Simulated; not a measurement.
# Infrared spectrum of RaF₂ from first principles

RaF₂ in the cubic space group Fm3̄m, a = 6.368 Å. Zone-centre modes computed with PBEsol by linear response (a plane-wave cutoff of 540 eV and 6 × 6 × 6 k-points). Each line is drawn with a width of 8 cm⁻¹, chosen for the plot; the lines are those of transverse modes, and the longitudinal ones of polar modes lie higher.

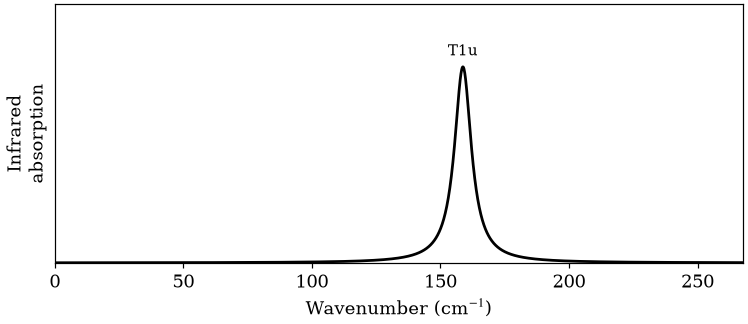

The primitive cell has three atoms, so there are 6 optical modes at the zone centre; they fall on two frequencies. Only the T1u mode at 158.7 cm⁻¹ shows in the infrared spectrum. The vibrations raise the dielectric constant from 2.43 (electrons alone) to 8.91. By the Lyddane–Sachs–Teller relation the longitudinal partner of the single infrared mode then lies at 304 cm⁻¹.

| frequency (cm⁻¹) | modes | symmetry | infrared (strongest = 100) |
| --- | --- | --- | --- |
| 158.7 | 3 | T1u | 100 |
| 221.3 | 3 | T2g | 0 |

Measured cost: 12 s on 4 threads of Arm Neoverse V2, shared host (DFPT phonons, PBEsol, RaF2, 3 atoms, k-mesh 6×6×6, cutoff 540 eV).
